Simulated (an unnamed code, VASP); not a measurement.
# CsCdCl3 in two plane-wave programs

Aim: how closely do two programs agree when they are given the same cell, functional and k mesh?

Main program and level: unnamed code; plane waves, with VASP 6.6.1 beside it; relaxation of cell and atoms at LDA.

The database entry behind the starting cell is an old determination (1928), so it need not match the best structure at ambient conditions.

### Step 1. Set-up

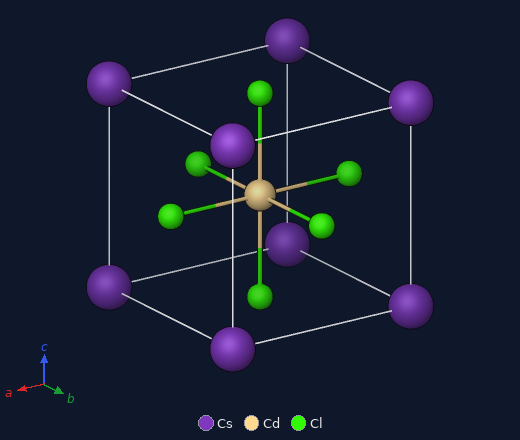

Start, viewed from a free direction; caesium purple, cadmium orange, chlorine green. Some periodic images of atoms are drawn too.

### Step 2. The unnamed code: relaxation of cell and atoms, LDA

The unnamed code runs on its default PAW (the set named soft_2) files.

The relaxed volume is the usual yardstick between codes: its relative difference is about their pressure difference at one cell divided by the bulk modulus.

The input, input.yaml:

```yaml
crystal:
  lattice:
    - [5.124151842, 0.0, 0.0]
    - [0.0, 5.124151842, 0.0]
    - [0.0, 0.0, 5.124151842]
  atoms:
    - { symbol: Cs, position: [0.0, 0.0, 0.0] }
    - { symbol: Cd, position: [0.5, 0.5, 0.5] }
    - { symbol: Cl, position: [0.5, 0.5, 0.0] }
    - { symbol: Cl, position: [0.5, 0.0, 0.5] }
    - { symbol: Cl, position: [0.0, 0.5, 0.5] }
hamiltonian:
  xc: lda
  pseudopotentials: { kind: paw }
kpoints:
  mp_grid: { grid: [4, 4, 4] }
scf:
  occupations: { method: gaussian, width: 0.03 }
relax:
  f_tol: 0.01
  max_steps: 60
  cell: { stress_tol: 0.05 }
output:
  forces: true
  stress: true
  write_density: true
  write_potential: true
  elf: true
  volumetric_format: npy
```

Command:

```console
$ dft run input.yaml --threads 4 --pin off --max-ram 9216MiB --backend cpu --events-out ev --progress --plain --runs-dir out
```

Numbers of over 12 decimals in the logs are rounded to 6 here.

Output:

```text
Engine: dft, aarch64-unknown-linux-gnu
Pseudopotentials: kind: paw
Pseudopotential: Cs, paw, valence charge 9, recommended cutoff 420 eV (normal), Cs.paw
Pseudopotential: Cd, paw, valence charge 20, recommended cutoff 420 eV (normal), Cd.paw
Pseudopotential: Cl, paw, valence charge 7, recommended cutoff 420 eV (normal), Cl.paw
Functional definition: SPW92
  exchange = slater_x
  correlation = pw_c
Crystal: 5 atoms, lattice volume = 134.545 Å³
Basis set: ecut = 420 eV, 2601 PW (Γ)
Bands: 30, of which v1, the nominal top of the filled ones, is band 25 counted from 1 (24 counted from 0)
Symmetry: 48 space group operations
Space group: Pm-3m (ITA 221), of the structure as read, at distance tolerance 5.1e-5 Å
k-points: 10 of 64
Non-local potential: Cs, projectors of the file, l = 0: 3, l = 1: 2, l = 2: 2, l = 3: 2
Non-local potential: Cd, projectors of the file, l = 0: 3, l = 1: 2, l = 2: 2, l = 3: 1
Non-local potential: Cl, projectors of the file, l = 0: 2, l = 1: 2, l = 2: 2
PAW form: soft (Blöchl's): semilocal exchange-correlation on the pseudo side does not see the compensation charge
PAW frozen core: Cs, regenerated for the run's functional, and the local potential with it (the file was generated under x = pbe(κ = 0.804, μ = 0.219515), c = pbe(β = 0.066725))
PAW frozen core: Cd, regenerated for the run's functional, and the local potential with it (the file was generated under x = pbe(κ = 0.804, μ = 0.219515), c = pbe(β = 0.066725))
PAW frozen core: Cl, regenerated for the run's functional, and the local potential with it (the file was generated under x = pbe(κ = 0.804, μ = 0.219515), c = pbe(β = 0.066725))
PAW one-centre angular grid: Cs, 194 points (default); XC on 64 Gauss nodes
PAW one-centre angular grid: Cd, 590 points (default); XC on 64 Gauss nodes
PAW one-centre angular grid: Cl, 110 points (default); XC on 64 Gauss nodes
Initial density: superposition of atomic densities (neutral atoms: chi_scale 0, normalization atom), corrected by the library's trained network
Initial wavefunctions: pseudopotential atomic-orbital guess
Functional: x = slater, c = lda
SCF iter   1: F=—  HF=-16762.491848 eV  |F-HF|=—  |Δ(HF+E_count)|=         —  Δρ=7.46e-3  dr2=6.87e-2  ethr=1.77e-3  ⟨swp⟩=7.8  Hψ=1385  notcnv=0
preconditioner: auto → Resta (q_TF=auto, 2.313 Å⁻¹)  ε∞=3.7  [insulator: Δε(μ)=1.464 eV  Ē_g=12.574 eV  σ=0.030 eV  W_gap=1.00  n_scr=26 (ndim 8)  ℏωp=20.7 eV  f_vac=0.035  D(μ)=0.00/eV (n_scr^D=0)  ε∞_Penn≈3.7]
SCF iter   2: F=—  HF=-16762.472510 eV  |F-HF|=—  |Δ(HF+E_count)|=   1.93e-2  Δρ=3.41e-3  dr2=1.31e-2  ethr=1.37e-4  ⟨swp⟩=2.3  Hψ=614  notcnv=0  defer=9
SCF iter   3: F=—  HF=-16762.468797 eV  |F-HF|=—  |Δ(HF+E_count)|=   3.71e-3  Δρ=8.07e-4  dr2=5.89e-4  ethr=2.63e-5  ⟨swp⟩=2.0  Hψ=446  notcnv=0  defer=10
SCF iter   4: F=—  HF=-16762.468737 eV  |F-HF|=—  |Δ(HF+E_count)|=   6.01e-5  Δρ=1.90e-4  dr2=5.00e-5  ethr=1.18e-6  ⟨swp⟩=2.6  Hψ=499  notcnv=0  defer=10
SCF iter   5: F=—  HF=-16762.468723 eV  |F-HF|=—  |Δ(HF+E_count)|=   1.39e-5  Δρ=5.19e-5  dr2=3.92e-6  ethr=1.00e-7  ⟨swp⟩=2.1  Hψ=513  notcnv=0  defer=10
SCF iter   6: F=—  HF=-16762.468725 eV  |F-HF|=—  |Δ(HF+E_count)|=   1.96e-6  Δρ=9.69e-6  dr2=2.19e-7  ethr=7.84e-9  ⟨swp⟩=2.8  Hψ=505  notcnv=0  defer=10
SCF iter   7: F=-16762.468725 eV  HF=-16762.468725 eV  |F-HF|=2.00e-9  |Δ(HF+E_count)|=   1.87e-8  Δρ=1.97e-6  dr2=8.89e-9  ethr=2.00e-10  ⟨swp⟩=7.9  Hψ=1802  notcnv=0
SCF 1 converged in 7 iterations: F = -16762.468725 eV  dr2 = 8.89e-9
  greatest PAW one-centre occupation: 1.000 electrons in one spin orbital (limit 2), on the Cd atom at site 1 (counted from 0), in its partial waves of l = 0
relax step   1: F+E_penalty+E_count = -16762.46872492 eV  Δ(F+E_penalty+E_count) = +0.000e0 eV  max|allowed force component| = 1.641e-28 eV/Å  Δτ_max = 0.0000 Å  P = -0.270 GPa  Ω = 134.545 Å³  (7 SCF iters, dr2 threshold 1.00e-7 eV, accepted)
[...]
relax step   2: F+E_penalty+E_count = -16762.46948295 eV  Δ(F+E_penalty+E_count) = -7.580e-4 eV  max|allowed force component| = 1.207e-28 eV/Å  Δτ_max = 0.0000 Å  P = -0.030 GPa  Ω = 133.777 Å³  energy of the carried Pulay correction = +3.484e-5 eV  (4 SCF iters, dr2 threshold 1.83e-7 eV, accepted)
[...]
relax step   3: F+E_penalty+E_count = -16762.46942752 eV  Δ(F+E_penalty+E_count) = +5.543e-5 eV  max|allowed force component| = 3.361e-29 eV/Å  Δτ_max = 0.0000 Å  P = -0.030 GPa  Ω = 133.777 Å³  stress off target by 2.97e-2 GPa  SCF on the basis re-selected at this cell (its energy is not comparable with the rows above)  (5 SCF iters)
basis re-selected at this cell: Δ(F+E_penalty+E_count) = +5.543e-5 eV, ΔP = +0.000 GPa vs the last step (what re-selecting the basis moved, of the pressure what is left beyond the Pulay correction that the steps carried, after the strain that the cell walked since its last selection, with what the two solves' SCF thresholds leave and, on support functions, any second-order correction that the steps lacked; it is no m [...]
SCF converged after 5 iterations
Free energy (F): -16762.469428 eV
Harris-Foulkes:  -16762.469428 eV  (|F-HF|=1.46e-11)
Internal energy: -16762.469428 eV  (E = F + TS)
E sigma→0 (E₀):  -16762.469428 eV
Fermi energy:    5.163143 eV
--- Per-component energies (eV) ---
  E_band       = -604.148648
  E_kinetic    = 1132.979509
  E_local      = -5550.599189  (includes V_loc(G=0)·N_el)
  E_nonlocal   = 166.159537
  E_hartree    = 2461.116612
  E_xc         = -666.772447
  E_vxc        = -713.288992  (∫ρ·V_xc dr)
  E_paw        = -10727.653274  (= ΣΔE_a)
  E_vpaw       = -561.633262  (= ΣTr[D̂ρ^β])
  E_aug_tail   = 0.000305  (compensation charges beyond the density's cutoff)
  E_ewald      = -3579.309081
  E_core_change = 1.608600  (= ΣΔE_core)
  E_smearing   = -0.000000  (= −TS)
  E_closure    = 0.000000  (closes the sum)
  Σ components = -16762.469428   (vs F -16762.469428, Δ=0.00e0)
--- Forces (eV/Å), atoms counted from 1 ---
  atom   1  Cs    -0.00000000    -0.00000000     0.00000000
  atom   2  Cd    -0.00000000    -0.00000000     0.00000000
  atom   3  Cl     0.00000000    -0.00000000     0.00000000
  atom   4  Cl     0.00000000    -0.00000000    -0.00000000
  atom   5  Cl     0.00000000    -0.00000000    -0.00000000
  max |Σ_I F_I| component: 8.44e-29 eV/Å
--- Stress (GPa, compression-positive) ---
       -0.029703      -0.000000       0.000000
       -0.000000      -0.029703       0.000000
        0.000000       0.000000      -0.029703
  P = ⅓ Tr σ = -0.0297 GPa (-0.297 kbar)
--- Band table (eV; the first three rows and the last of 10) ---
  k-point 0: bands = [... 21 lower, 3.2525, 3.6427, 3.6427, 3.6427, 5.9571, 9.9168, 10.0745, 10.0745, ... 1 higher]
  k-point 1: bands = [... 21 lower, 3.2164, 3.2164, 3.5331, 3.5331, 7.1856, 10.5599, 10.7042, 10.8567, ... 1 higher]
  k-point 2: bands = [... 21 lower, 3.2928, 3.2928, 3.3258, 3.3258, 8.8331, 11.2963, 11.5170, 11.9811, ... 1 higher]
  k-point 9: bands = [... 21 lower, 3.9573, 3.9573, 4.3688, 4.3688, 9.9573, 9.9573, 9.9573, 11.5705, ... 1 higher]
--- Relaxed structure (2 steps of the walk, 2 accepted, 1 SCFs on fresh bases) ---
  F+E_penalty+E_count = -16762.46942752 eV   max|allowed force component| = 3.361e-29 eV/Å   (the final SCF, on the basis selected at the relaxed cell)
  cell:  # Å, volume = 133.7766 Å³
    - [5.114384, 0, 0]
    - [0, 5.114384, 0.0]
    - [0, 0.0, 5.114384]
  atoms:
    - { symbol: Cs, position: [0, 0, 0] }
    - { symbol: Cd, position: [0.500000, 0.500000, 0.500000] }
    - { symbol: Cl, position: [0.500000, 0.500000, 0] }
    - { symbol: Cl, position: [0.500000, 0, 0.500000] }
    - { symbol: Cl, position: [0, 0.500000, 0.500000] }
```

Run time: 2.5 s. Hardware: 4 threads of Arm Neoverse V1, shared host; peak memory 0.45 GiB.

### Step 3. VASP: relaxation of cell and atoms, LDA

The same cell, functional (in two slightly different forms), mesh and smearing now go to VASP, with its own data sets and cutoff.

Lines of VASP's logs that name or quote its potential files are left out.

The input, INCAR:

```
SYSTEM = CsCdCl3
PREC = Accurate
ENCUT = 500
EDIFF = 1E-07
NELM = 100
ISMEAR = 0
SIGMA = 0.03
LREAL = .FALSE.
ALGO = Normal
GGA = CA
NBANDS = 27
LORBIT = 11
LWAVE = .FALSE.
LCHARG = .FALSE.
KPAR = 8
IBRION = 2
NSW = 50
ISIF = 3
EDIFFG = -0.002
```

The input, POSCAR:

```
CsCdCl3
1.0
    5.1241518420      0.0000000000      0.0000000000
    0.0000000000      5.1241518420      0.0000000000
    0.0000000000      0.0000000000      5.1241518420
Cs Cd Cl
1 1 3
Direct
    0.0000000000      0.0000000000      0.0000000000
    0.5000000000      0.5000000000      0.5000000000
    0.5000000000      0.5000000000      0.0000000000
    0.5000000000      0.0000000000      0.5000000000
    0.0000000000      0.5000000000      0.5000000000
```

The input, KPOINTS:

```
Automatic mesh
0
Gamma
4 4 4
0 0 0
```

PAW data sets: Cs_sv, Cd and Cl (LDA family, release 64).

Command:

```console
$ mpirun -np 8 vasp_std
```

Output:

```text
[banner, memory and clock lines left out]
running    8 mpi-ranks, on    1 nodes
 distrk:  each k-point on    1 cores,    8 groups
 distr:  one band on    1 cores,    1 groups

 POSCAR found type information on POSCAR CsCdCl
 POSCAR found :  3 types and       5 ions
|                                                                             |
|           W    W    AA    RRRRR   N    N  II  N    N   GGGG   !!!           |
|           W    W   A  A   R    R  NN   N  II  NN   N  G    G  !!!           |
|           W    W  A    A  R    R  N N  N  II  N N  N  G       !!!           |
|           W WW W  AAAAAA  RRRRR   N  N N  II  N  N N  G  GGG   !            |
|           WW  WW  A    A  R   R   N   NN  II  N   NN  G    G                |
|           W    W  A    A  R    R  N    N  II  N    N   GGGG   !!!           |
|                                                                             |
|     For optimal performance we recommend to set                             |
|       NCORE = 2 up to number-of-cores-per-socket                            |
|     NCORE specifies how many cores store one orbital (NPAR=cpu/NCORE).      |
|     This setting can greatly improve the performance of VASP for DFT.       |
|     The default, NCORE=1 might be grossly inefficient on modern             |
|     multi-core architectures or massively parallel machines. Do your        |
|     Unfortunately you need to use the default for GW and RPA                |
|     calculations (for HF NCORE is supported but not extensively tested      |
|     yet).                                                                   |
|                                                                             |

 LDA part: xc-table for (Slater(with rela. corr.)+CA(PZ))
 , standard interpolation
 POSCAR, INCAR and KPOINTS ok, starting setup
 FFT: planning ... GRIDC
 FFT: planning ... GRID_SOFT
 FFT: planning ... GRID
 WAVECAR not read
 entering main loop
       N       E                     dE             d eps       ncg     rms          rms(c)
DAV:   1     0.289555996954E+03    0.28956E+03   -0.19233E+04   540   0.135E+03
DAV:   2     0.291927949752E+01   -0.28664E+03   -0.28091E+03   680   0.288E+02
DAV:   3    -0.175771921419E+02   -0.20496E+02   -0.20450E+02   623   0.813E+01
DAV:   4    -0.178171926484E+02   -0.24000E+00   -0.23982E+00   692   0.975E+00
DAV:   5    -0.178205234430E+02   -0.33308E-02   -0.33304E-02   693   0.112E+00    0.952E+00
DAV:   6    -0.169629500032E+02    0.85757E+00   -0.17851E+00   673   0.150E+01    0.780E+00
DAV:   7    -0.168490138692E+02    0.11394E+00   -0.63572E-01   634   0.621E+00    0.380E+00
DAV:   8    -0.168418272329E+02    0.71866E-02   -0.18293E-01   658   0.385E+00    0.813E-01
DAV:   9    -0.168390590233E+02    0.27682E-02   -0.28544E-02   647   0.191E+00    0.296E-01
DAV:  10    -0.168387275276E+02    0.33150E-03   -0.32576E-03   657   0.500E-01    0.559E-02
DAV:  11    -0.168387433258E+02   -0.15798E-04   -0.13174E-04   644   0.732E-02    0.224E-02
DAV:  12    -0.168387412814E+02    0.20445E-05   -0.14438E-05   698   0.258E-02    0.537E-03
DAV:  13    -0.168387413020E+02   -0.20609E-07   -0.95188E-07   674   0.805E-03
   1 F= -.16838741E+02 E0= -.16838741E+02  d E =-.168387E+02
 curvature:   0.00 expect dE= 0.000E+00 dE for cont linesearch  0.000E+00
 trial: gam= 0.00000 g(F)=  0.000E+00 g(S)=  0.147E-05 ort = 0.000E+00 (trialstep = 0.100E+01)
 search vector abs. value=  0.147E-05
 reached required accuracy - stopping structural energy minimisation
```

OUTCAR, selected parts (step 3):

```text
ion  position               nearest neighbor table
   1  0.000  0.000  0.000-
   2  0.500  0.500  0.500-   3 2.56   4 2.56   5 2.56   3 2.56   4 2.56   5 2.56
   3  0.500  0.500  0.000-   2 2.56   2 2.56
   4  0.500  0.000  0.500-   2 2.56   2 2.56
   5  0.000  0.500  0.500-   2 2.56   2 2.56

  LATTYP: Found a simple cubic cell.
 ALAT       =     5.1241518420

 Subroutine GETGRP returns: Found 48 space group operations
 (whereof 48 operations were pure point group operations)

The static configuration has the point symmetry O_h .

 Found     10 irreducible k-points:

   k-points           NKPTS =     10   k-points in BZ     NKDIM =     10   number of bands    NBANDS=     27

   dimension x,y,z NGX =    40 NGY =   40 NGZ =   40
   dimension x,y,z NGXF=    80 NGYF=   80 NGZF=   80

   ENCUT  =  500.0 eV  36.75 Ry    6.06 a.u.   9.34  9.34  9.34*2*pi/ulx,y,z

   NELECT =      42.0000    total number of electrons

 k-points in reciprocal lattice and weights: Automatic mesh
   0.00000000  0.00000000  0.00000000       0.016
   0.25000000  0.00000000  0.00000000       0.094
   0.50000000  0.00000000  0.00000000       0.047
   0.25000000  0.25000000  0.00000000       0.188
   0.50000000  0.25000000  0.00000000       0.188
   0.50000000  0.50000000  0.00000000       0.047
   0.25000000  0.25000000  0.25000000       0.125
   0.50000000  0.25000000  0.25000000       0.188
   0.50000000  0.50000000  0.25000000       0.094
   0.50000000  0.50000000  0.50000000       0.016

 average (electrostatic) potential at core
       1 -47.1699       2 -40.2538       3 -97.2969       4 -97.2969       5 -97.2969

 E-fermi :   0.4805

 k-point     1 :       0.0000    0.0000    0.0000
  band No.  band energies     occupation
    ...
     17      -0.7645      2.00000
     18      -0.7645      2.00000
     19      -0.3775      2.00000
     20      -0.3775      2.00000
     21      -0.3775      2.00000
     22       1.9331      0.00000
     23       5.8866      0.00000
     24       6.0469      0.00000
     25       6.0469      0.00000
     26       7.3690      0.00000
    ...

 k-point     2 :       0.2500    0.0000    0.0000
  band No.  band energies     occupation
    ...
     17      -0.8962      2.00000
     18      -0.8034      2.00000
     19      -0.8034      2.00000
     20      -0.4883      2.00000
     21      -0.4883      2.00000
     22       3.1583      0.00000
     23       6.5279      0.00000
     24       6.6745      0.00000
     25       6.8307      0.00000
     26       7.5992      0.00000
    ...

 k-point     3 :       0.5000    0.0000    0.0000
  band No.  band energies     occupation
    ...
     17      -1.0184      2.00000
     18      -0.7337      2.00000
     19      -0.7337      2.00000
     20      -0.6927      2.00000
     21      -0.6927      2.00000
     22       4.7928      0.00000
     23       7.2527      0.00000
     24       7.4740      0.00000
     25       7.9548      0.00000
     26       8.3326      0.00000
    ...

  Total       -0.0071246     -0.0071246     -0.0071246     -0.0000000     -0.0000000      0.0000000
  in kB       -0.0848408     -0.0848408     -0.0848408     -0.0000000     -0.0000000      0.0000000
  external PRESSURE =      -0.0848408 kB  Pullay stress =       0.0000000 kB

  energy-cutoff  :      500.00
  volume of cell :      134.54
      direct lattice vectors                 reciprocal lattice vectors
     5.124151842  0.000000000  0.000000000     0.195154248  0.000000000  0.000000000
     0.000000000  5.124151842  0.000000000     0.000000000  0.195154248  0.000000000
     0.000000000  0.000000000  5.124151842     0.000000000  0.000000000  0.195154248

 POSITION                                       TOTAL-FORCE (eV/Angst)
 -----------------------------------------------------------------------------------
      0.00000      0.00000      0.00000         0.000000      0.000000      0.000000
      2.56208      2.56208      2.56208         0.000000      0.000000      0.000000
      2.56208      2.56208      0.00000         0.000000      0.000000      0.000000
      2.56208      0.00000      2.56208         0.000000      0.000000      0.000000
      0.00000      2.56208      2.56208         0.000000      0.000000      0.000000
 -----------------------------------------------------------------------------------
    total drift:                                0.000000      0.000000     -0.000000

  FREE ENERGIE OF THE ION-ELECTRON SYSTEM (eV)
  ---------------------------------------------------
  free  energy   TOTEN  =       -16.8387413020 eV

  energy  without entropy=      -16.8387413020  energy(sigma->0) =      -16.83874130

 reached required accuracy - stopping structural energy minimisation

 total charge
# of ion       s       p       d       tot
------------------------------------------
    1        1.828   4.686   0.029   6.543
    2        0.353   0.279   9.615  10.247
    3        1.592   3.521   0.000   5.112
    4        1.592   3.521   0.000   5.112
    5        1.592   3.521   0.000   5.112
--------------------------------------------------
tot          6.956  15.526   9.644  32.127

[... 3 further parts left out ...]
```

CONTCAR:

```
CsCdCl3
   1.00000000000000
     5.1241518419999998    0.0000000000000000    0.0000000000000000
     0.0000000000000000    5.1241518419999998    0.0000000000000000
     0.0000000000000000    0.0000000000000000    5.1241518419999998
  Cs              Cd              Cl
     1     1     3
Direct
     0.0000000000000000    0.0000000000000000    0.0000000000000000
     0.5000000000000000    0.5000000000000000    0.5000000000000000
     0.5000000000000000    0.5000000000000000    0.0000000000000000
     0.5000000000000000    0.0000000000000000    0.5000000000000000
     0.0000000000000000    0.5000000000000000    0.5000000000000000
```

### Step 4. Side by side

Known differences besides the PAW data sets themselves: the two LDA forms differ slightly; both relaxations stop at a tolerance, which leaves soft axes loose, and VASP keeps its plane-wave basis; the data sets hold 50 valence electrons in the unnamed code (default PAW (the set named soft_2) files) and 42 in VASP; the cutoff is 420 eV in the unnamed code and 500 eV in VASP; the unnamed code makes its cores anew for this functional, VASP keeps those of its LDA data sets; the unnamed code adds a Pulay correction to the stress that steers its cell, VASP none. Total energies have different zeros and are not compared.

The two programs side by side:

| quantity | unnamed code | VASP | difference |
| --- | --- | --- | --- |
| volume (Å³) | 133.78 | 134.54 | -0.57 % |
| edge a after relaxation, in the typed setting (Å) | 5.114 | 5.124 | -0.19 % |

The walks stopped with -0.03 GPa left in the unnamed code and -0.01 GPa in VASP; each walk ends within a tolerance, so the volume difference is uncertain by about these residues over the bulk modulus, most in soft cells.

### Step 5. Results

```
difference in volume (relaxation of cell and atoms, LDA) : -0.57 %
```

The difference in volume is -0.57 % (relaxation of cell and atoms, LDA), within the 1.2 % picked in this series as the mark of a large difference, as far as the stopping tolerances let one tell. Differences of this kind measure data sets and numerical settings, not the functional's error against experiment.

[Lines on the potential files, build, host, timing and source positions are cut from VASP's logs without a mark.]

[Logs are printed without paths, hosts, clocks, repeated set-up lines and the standing remarks that a program may print on its own settings, such as how far it seeks lower states.]

[Hosts, paths, dates, database ids (printed as entryN), source tags and the programs' standing remarks are cut or masked in the printed files.]
